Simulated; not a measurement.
# A series of single points on C

System: C (4 atoms in the cell).
Method: DFT LDA, scalar-relativistic, plane waves, PAW, PAW set soft_1, no spin polarisation.

The 9 runs differ only in the geometry, by a shift of atoms along one path in a fixed cell. The shift s is measured from run 5: C3 moves along the Cartesian direction (0.00, 0.00, 1.00), and C1, C2 and C4 with it in fixed proportion. The structure derives from an entry of the Crystallography Open Database.

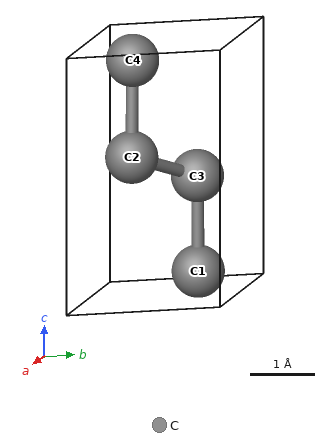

Figure 1. The structure of run 5 (ball-and-stick view of the cell of the calculation, seen slightly off an axis; atoms are numbered from 1 in the order of the input).

## Input of run 5
```yaml
crystal:
  lattice:
    - [2.4831064202, 0.0, 0.0]
    - [-1.2415532101, 2.1504332402, 0.0]
    - [0.0, 0.0, 4.1359115932]
  atoms:
    - { symbol: C, position: [0.3236680206, 0.6666666667, 0.0628256308] }
    - { symbol: C, position: [0.6763319794, 0.3333333333, 0.5628256308] }
    - { symbol: C, position: [0.342998646, 0.6666666667, 0.4371743692] }
    - { symbol: C, position: [0.657001354, 0.3333333333, 0.9371743692] }
basis:
  ecutwfc: 520.0
kpoints:
  mp_grid: { grid: [12, 12, 6] }
hamiltonian:
  xc: lda
  pseudopotentials: { kind: paw, paw: { folder: soft_1 } }
scf:
  occupations: { method: gaussian, width: 0.05 }
output:
  forces: true
  stress: true
  eigenvalues: true
```

Command:
```bash
dft run input.yaml --threads 1 --pin off --max-ram 2048MiB --backend cpu --events-out ev --progress --plain --runs-dir out
```

Lattice vectors (Å) and fractional positions of run 5:
```
   2.483106    0.000000    0.000000
  -1.241553    2.150433    0.000000
   0.000000    0.000000    4.135912
C   0.323668  0.666667  0.062826
C   0.676332  0.333333  0.562826
C   0.342999  0.666667  0.437174
C   0.657001  0.333333  0.937174
```

Run 4 differs from it as follows:
```diff
-    - { symbol: C, position: [0.3236680206, 0.6666666667, 0.0628256308] }
-    - { symbol: C, position: [0.6763319794, 0.3333333333, 0.5628256308] }
-    - { symbol: C, position: [0.342998646, 0.6666666667, 0.4371743692] }
-    - { symbol: C, position: [0.657001354, 0.3333333333, 0.9371743692] }
+    - { symbol: C, position: [0.3236680206, 0.6666666667, 0.0657270468] }
+    - { symbol: C, position: [0.6763319794, 0.3333333333, 0.5657270468] }
+    - { symbol: C, position: [0.342998646, 0.6666666667, 0.4342729532] }
+    - { symbol: C, position: [0.657001354, 0.3333333333, 0.9342729532] }
```

## Results, with one run withheld

| run | shift s of C3 (Å) | free energy per atom, from the lowest run given (meV) | pressure (GPa) | gap on the mesh (eV) | force along the path (eV/Å) |
| --- | --- | --- | --- | --- | --- |
| 1 | −0.0480 | 94.67 | 2.08 | 0.88 | 16.573 |
| 2 | −0.0360 | 51.90 | 0.74 | 1.43 | 11.986 |
| 3 | −0.0240 | 22.46 | −0.02 | 1.98 | 7.692 |
| 4 | −0.0120 | ? | ? | ? | ? |
| 5 | 0.0000 | 0.00 | −0.04 | 3.03 | −0.006 |
| 6 | 0.0120 | 5.19 | 0.60 | 3.40 | −3.402 |
| 7 | 0.0240 | 20.11 | 1.60 | 3.27 | −6.490 |
| 8 | 0.0360 | 43.82 | 2.93 | 3.12 | −9.264 |
| 9 | 0.0480 | 75.37 | 4.54 | 2.68 | −11.718 |

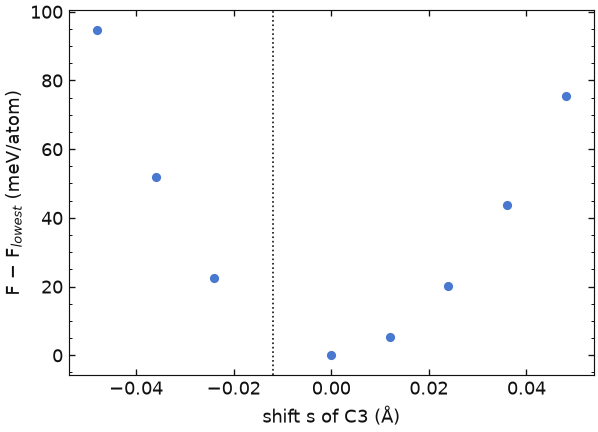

Figure 2. Free energy per atom of the runs given; the dotted line marks run 4.

Fit the runs given and predict run 4.

A cubic polynomial in the coordinate, fitted to the 8 runs given, misses them by at most 0.02 meV per atom. With x = s − 0.0015, it reads F = 0.1065 + 111.79 x + 36502 x² − 87976 x³ (meV per atom). At run 4 it gives 5.47 meV per atom, and the run itself gives 5.46. The slope of the fit gives a force −dF/ds of 3.687 eV/Å along the path (summed over the atoms that move), and the printed forces give 3.693 eV/Å. The fit has its minimum at s = 0.0000 Å. The gap on the mesh lies between 0.88 eV (run 1) and 3.40 eV (run 6); run 4 has 2.51 eV. These are gaps of this functional on this mesh, which can miss the band edges; they aren't the measured gap.

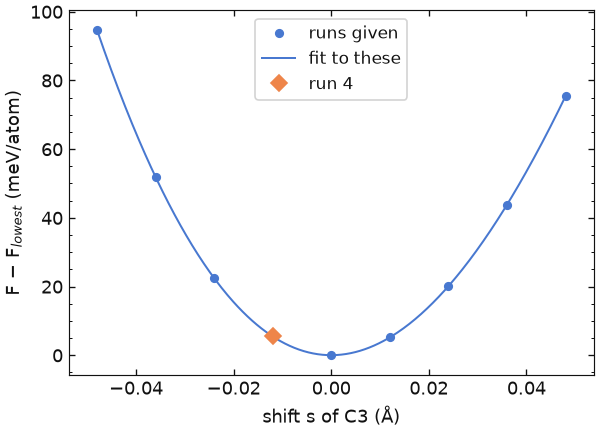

Figure 3. The fit and the withheld run.

## Output, shortened to warnings, some set-up lines, iterations and results (run 4)
```
Warning: [file] the record states the generating functional pbe (its physics header spells it `PBE`), which answers neither for hamiltonian.xc's functional nor for the lda family's — results may be inconsistent (PPs are generated against a specific XC)
Basis set: ecut = 520 eV, 585 PW (Γ)
Symmetry: 4 space group operations
k-points: 172 of 864 (time reversal used)
Initial density: superposition of atomic densities (chi_scale 0.1, normalization cell)
[...]
SCF iter   1: F=—  HF=-973.306093 eV  |F-HF|=—  |Δ(HF+E_count)|=         —  Δρ=1.46e-1  dr2=3.35e0  ethr=3.10e-3  ⟨swp⟩=5.2  Hψ=11103  notcnv=0
SCF iter   2: F=—  HF=-972.007621 eV  |F-HF|=—  |Δ(HF+E_count)|=    1.30e0  Δρ=5.50e-2  dr2=4.18e-1  ethr=3.10e-3  ⟨swp⟩=2.2  Hψ=5453  notcnv=0
SCF iter   3: F=—  HF=-971.853842 eV  |F-HF|=—  |Δ(HF+E_count)|=   1.54e-1  Δρ=5.76e-3  dr2=2.17e-3  ethr=2.61e-3  ⟨swp⟩=2.6  Hψ=4100  notcnv=0
SCF iter   4: F=—  HF=-971.853981 eV  |F-HF|=—  |Δ(HF+E_count)|=   1.39e-4  Δρ=1.12e-4  dr2=6.09e-7  ethr=1.36e-5  ⟨swp⟩=1.9  Hψ=2765  notcnv=0
SCF iter   5: F=—  HF=-971.853984 eV  |F-HF|=—  |Δ(HF+E_count)|=   3.32e-6  Δρ=3.58e-5  dr2=6.40e-8  ethr=6.25e-10  ⟨swp⟩=7.0  Hψ=11453  notcnv=0
SCF iter   6: F=-971.853984 eV  HF=-971.853984 eV  |F-HF|=3.92e-10  |Δ(HF+E_count)|=   3.93e-9  Δρ=3.36e-6  dr2=9.66e-10  ethr=4.00e-10  ⟨swp⟩=2.7  Hψ=6568  notcnv=0
SCF 1 converged in 6 iterations: F = -971.853984 eV  dr2 = 9.66e-10
SCF converged after 6 iterations
Free energy (F): -971.853984 eV
Harris-Foulkes:  -971.853984 eV  (|F-HF|=3.92e-10)
Internal energy: -971.853984 eV  (E = F + TS)
E sigma→0 (E₀):  -971.853984 eV
Fermi energy:    15.351498 eV
--- Per-component energies (eV) ---
  E_band       = 72.242641
  E_kinetic    = 362.693337
  E_local      = -221.400386  (includes V_loc(G=0)·N_el)
  E_nonlocal   = 96.273251
  E_hartree    = 52.420342
  E_xc         = -190.298059
  E_vxc        = -235.695357  (∫ρ·V_xc dr)
  E_paw        = -370.270874  (= ΣΔE_a)
  E_vpaw       = -34.468762  (= ΣTr[D̂ρ^β])
  E_aug_tail   = 0.000005  (compensation charges beyond the density's cutoff)
  E_ewald      = -701.522929
  E_core_change = 0.251330  (= ΣΔE_core)
  E_smearing   = -0.000000  (= −TS)
  E_closure    = 0.000000  (closes the sum)
  Σ components = -971.853984   (vs F -971.853984, Δ=0.00e0)
--- Forces (eV/Å), atoms counted from 1 ---
  atom   1  C      0.29702030     0.00306864    -0.92336214
  atom   2  C     -0.29702030    -0.00306864    -0.92336214
  atom   3  C     -0.29702030     0.00306864     0.92336214
  atom   4  C      0.29702030    -0.00306864     0.92336214
  max |Σ_I F_I| component: 1.11e-16 eV/Å
--- Stress (GPa, compression-positive) ---
       -0.824553      -0.000000       0.000000
       -0.000000      -0.620552      -0.000000
        0.000000      -0.000000       0.651425
  P = ⅓ Tr σ = -0.2646 GPa (-2.646 kbar)
```

Warnings of the run: the PAW datasets were made with another functional.

Cost: 9 timed runs behind this (LDA single point; inputs of 4 atoms) took 5.5 to 6.6 s of wall time each (median 6.2 s), on one thread of Arm Neoverse V1. The hosts were shared, so the times are rough. The program was a development build.
